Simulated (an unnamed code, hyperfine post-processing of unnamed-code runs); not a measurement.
# Li2MnP2O7: isotropic lines and sites in a paramagnetic 31P spectrum

Calculated values: DFT, PBEsol+U, plane-wave PAW, default files (PAW set soft_2), collinear spin, scalar-relativistic (unnamed code), contact and point-dipole shifts scaled to 340 K with Θ = 0 K (a pure Curie law); spin-only moments, above the ordering temperature.

```cif
data_structure
_symmetry_space_group_name_H-M 'P 1'
_symmetry_Int_Tables_number 1
_cell_length_a 8.1995
_cell_length_b 8.1995
_cell_length_c 9.0211
_cell_angle_alpha 113.534
_cell_angle_beta 113.534
_cell_angle_gamma 35.722
_cell_volume 321.44
loop_
_atom_site_label
_atom_site_type_symbol
_atom_site_fract_x
_atom_site_fract_y
_atom_site_fract_z
_atom_site_occupancy
Mn1 Mn 0.50000 0.50000 0.00000 1
Mn2 Mn 0.50000 0.50000 0.50000 1
P3 P 0.23832 0.96820 0.31383 1
P4 P 0.03180 0.76168 0.18617 1
P5 P 0.76168 0.03180 0.68617 1
P6 P 0.96820 0.23832 0.81383 1
O7 O 0.90371 0.74401 0.61114 1
O8 O 0.25599 0.09629 0.88886 1
O9 O 0.84485 0.36972 0.66178 1
O10 O 0.01562 0.98438 0.75000 1
O11 O 0.09629 0.25599 0.38886 1
O12 O 0.36972 0.84485 0.16178 1
O13 O 0.98438 0.01562 0.25000 1
O14 O 0.15515 0.63028 0.33822 1
O15 O 0.74401 0.90371 0.11114 1
O16 O 0.45218 0.75272 0.43467 1
O17 O 0.75272 0.45218 0.93467 1
O18 O 0.54782 0.24728 0.56533 1
O19 O 0.24728 0.54782 0.06533 1
O20 O 0.63028 0.15515 0.83822 1
Li21 Li 0.45269 0.16566 0.94909 1
Li22 Li 0.83434 0.54731 0.55091 1
Li23 Li 0.16566 0.45269 0.44909 1
Li24 Li 0.54731 0.83434 0.05091 1
```

31P MAS at 9.4 T (162.2 MHz), 62.5 kHz, 340 K; contact and dipolar shift alone, no orbital or quadrupolar part; lines under 1.5 % of the strongest are left out. Lines of the NMR spectrum (strongest = 100):

```tsv
position (ppm)	intensity
6817.6	3.3
7203.0	20
7588.4	32
7973.9	100
8359.3	65
8744.7	7.7
```

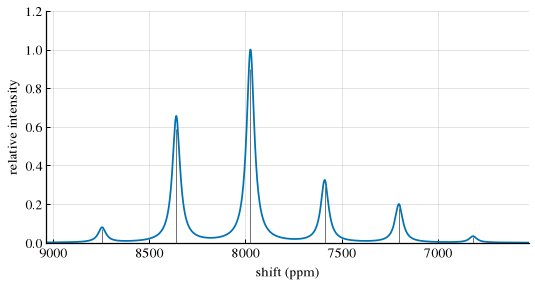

The NMR spectrum, broadened with Lorentzians of width 48 ppm; bars mark the lines.

Q: Find the isotropic shifts among the lines and assign them to the P sites.

Sidebands are spaced by 385 ppm (the spinning rate over the resonance of 162.2 MHz). An isotropic line need not be the tallest: it is the area-weighted centre of its own family of sidebands, and the one that stays put when the rate is changed. Isotropic shifts: 7974 ppm for atom 3 and the 3 atoms equivalent to it (2 Mn through links of 123° (1) and 134° (1)), reduced anisotropy -913 ppm.

Run time: 56 s on 4 threads of Arm Neoverse V2, shared host (unnamed code, SCF and fields at the nuclei, PBEsol+U, spin-polarised, Li2MnP2O7, 24 atoms, k-mesh 5×5×3, cutoff 420 eV).

[Logs are printed without paths, hosts, clocks, repeated set-up lines and the standing remarks that a program may print on its own settings, such as how far it seeks lower states.]

[Hosts, paths, dates, database ids (printed as entryN), source tags and the programs' standing remarks are cut or masked in the printed files.]
